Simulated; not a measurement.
## Single-point calculation of CH4N2O

CH4N2O, computed with RKS PBE0-D4/def2-TZVPPD.

The geometry is a complex of two molecules. The geometry comes from this level: PBE0-D4/def2-TZVP.

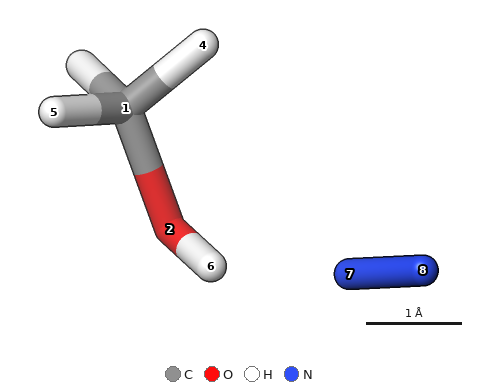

Fig. 1: The structure (stick view, seen at a tilt; atoms are numbered from 1 in the order of the input). Bond lengths as drawn: C–H 1.09 to 1.10 Å, C–O 1.41 Å, H–O 0.96 Å and N–N 1.09 Å.

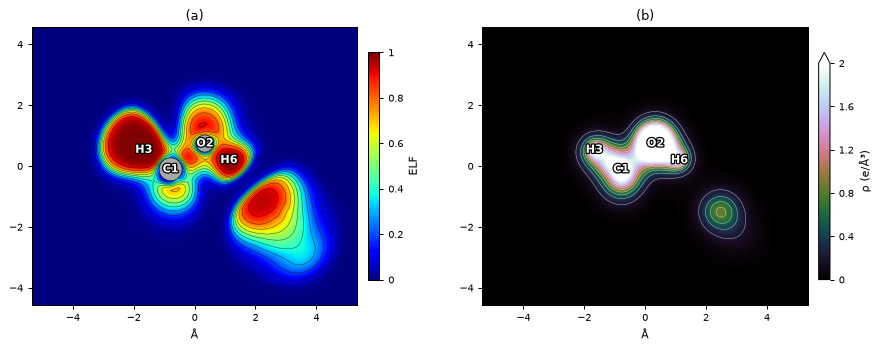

Fig. 2: (a) ELF; (b) total electron density on the plane of atoms C1, O2 and H6. Grey discs, where drawn, cover atomic cores. Atoms in the plane: C, O and H.

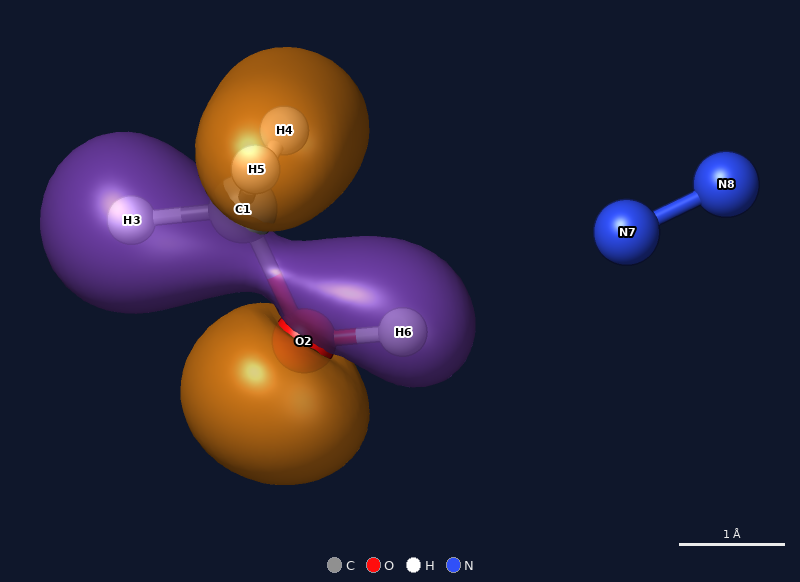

Fig. 3: One frontier orbital at ±0.1 Å⁻³ᐟ² (orange and purple are the two phases), seen face on. The HOMO−1, at −9.47 eV. It lies mainly on O2 (50 %), C1 (25 %) and H3 (10 %).

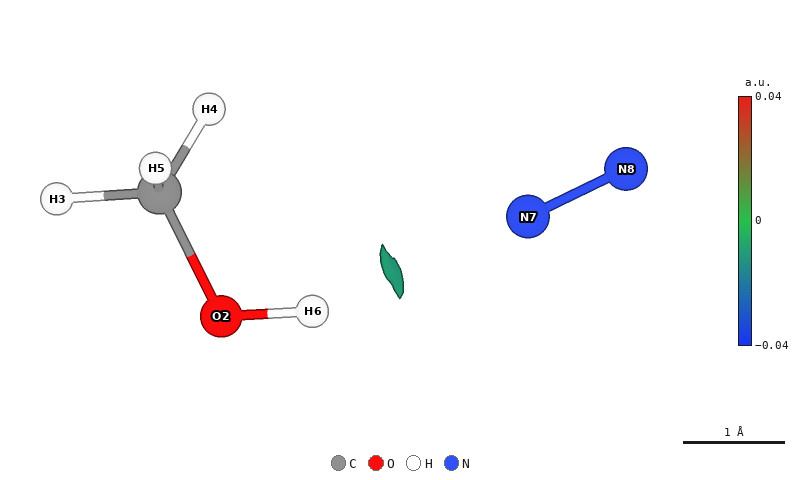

Fig. 4: Non-covalent interaction (NCI) plot: the surface where the reduced density gradient is 0.5, for densities under 0.05 a.u., coloured by sign(λ₂)ρ; seen face on.

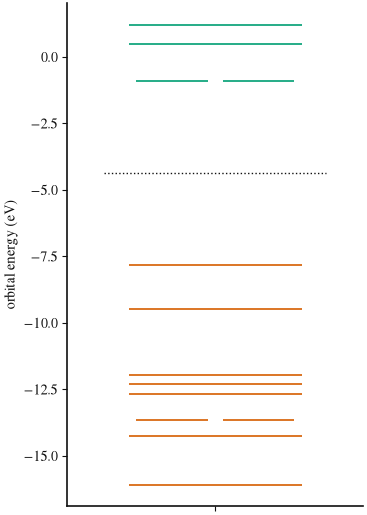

Fig. 5: Orbital energies near the frontier; the dotted line parts filled from empty levels, and levels within 0.02 eV of each other stand side by side. Highest filled −7.84 eV, lowest empty −0.92 eV, 6.92 eV apart.

The input that produced these results follows, with the program's output.

## Input file
```yaml
crystal:
  periodic: [false, false, false]
  atoms:
    - {symbol: C, position_ang: [0.094531, -0.313126, -1.209453]}
    - {symbol: O, position_ang: [-0.984319, 0.419101, -0.679812]}
    - {symbol: H, position_ang: [-0.203924, -0.657022, -2.200521]}
    - {symbol: H, position_ang: [0.339132, -1.195398, -0.604015]}
    - {symbol: H, position_ang: [1.000636, 0.296234, -1.319667]}
    - {symbol: H, position_ang: [-0.743381, 0.712866, 0.201400]}
    - {symbol: N, position_ang: [0.090483, 0.486092, 2.398436]}
    - {symbol: N, position_ang: [0.406843, 0.251355, 3.413632]}
basis:
  gaussian: {orbitals: "def2-TZVPPD.json"}
hamiltonian: {xc: pbe0, dispersion: d4}
output: {orbitals: {seedname: orbitals}}
```

Command:
```bash
dft run in.yaml --threads 4 --pin off --events-out ev --progress --plain --max-ram 9574MiB
```

## The program's output
```
Functional definition: PBE0
  name "PBE0"
  cite "Adamo & Barone, J. Chem. Phys. 110, 6158 (1999) doi:10.1063/1.478522"
  cite "Perdew, Burke & Ernzerhof, Phys. Rev. Lett. 77, 3865 (1996) doi:10.1103/PhysRevLett.77.3865"
  parent pbe
  parameter a = 0.25
  parameter kappa = 0.804
  parameter beta = 0.06672455060314922
  exchange = (1 - a)*pbe_x(kappa = kappa, mu = beta*pi^2/3) + a*exact_x
  correlation = pbe_c(beta = beta)
952 factors; their error is unknown
mean field evaluation 1: about -6119.6447 eV, gradient 5.3e1 eV
mean field evaluation 2: about -6116.1155 eV, gradient 6.9e1 eV
mean field evaluation 4: about -6124.9796 eV, gradient 3.0e0 eV
mean field evaluation 8: about -6125.0051 eV, gradient 4.9e-1 eV
mean field -6125.00537954 eV, -225.0897960202 hartree, gradient 3.6e-5 eV, S^2 0.000000; 0 other end points of the search recorded, 0 dependent functions left out
reference -6125.00541449 eV, -225.0897973046 hartree; 16, 16 occupied and 203, 203 virtual orbitals, 952 factors
Total energy: -6125.06463907 eV, -225.0919737681 hartree
```

## Results in brief

```json
{"quantity": "outcome", "value": "converged"}
{"quantity": "total energy", "value": "−6125.0646 eV"}
{"quantity": "mean-field energy", "value": "−6125.0054 eV"}
{"quantity": "dispersion energy", "value": "−0.0592 eV"}
{"quantity": "SCF solution under orbital rotations", "value": "stable"}
{"quantity": "HOMO", "value": "−7.84 eV"}
{"quantity": "LUMO", "value": "−0.92 eV"}
{"quantity": "hardware", "value": "4 threads of Arm Neoverse V2, 23 GiB of memory available, shared host"}
{"quantity": "wall time", "value": "1.2 s (CPU time 4.3 s)"}
{"quantity": "peak memory", "value": "0.41 GiB"}
```
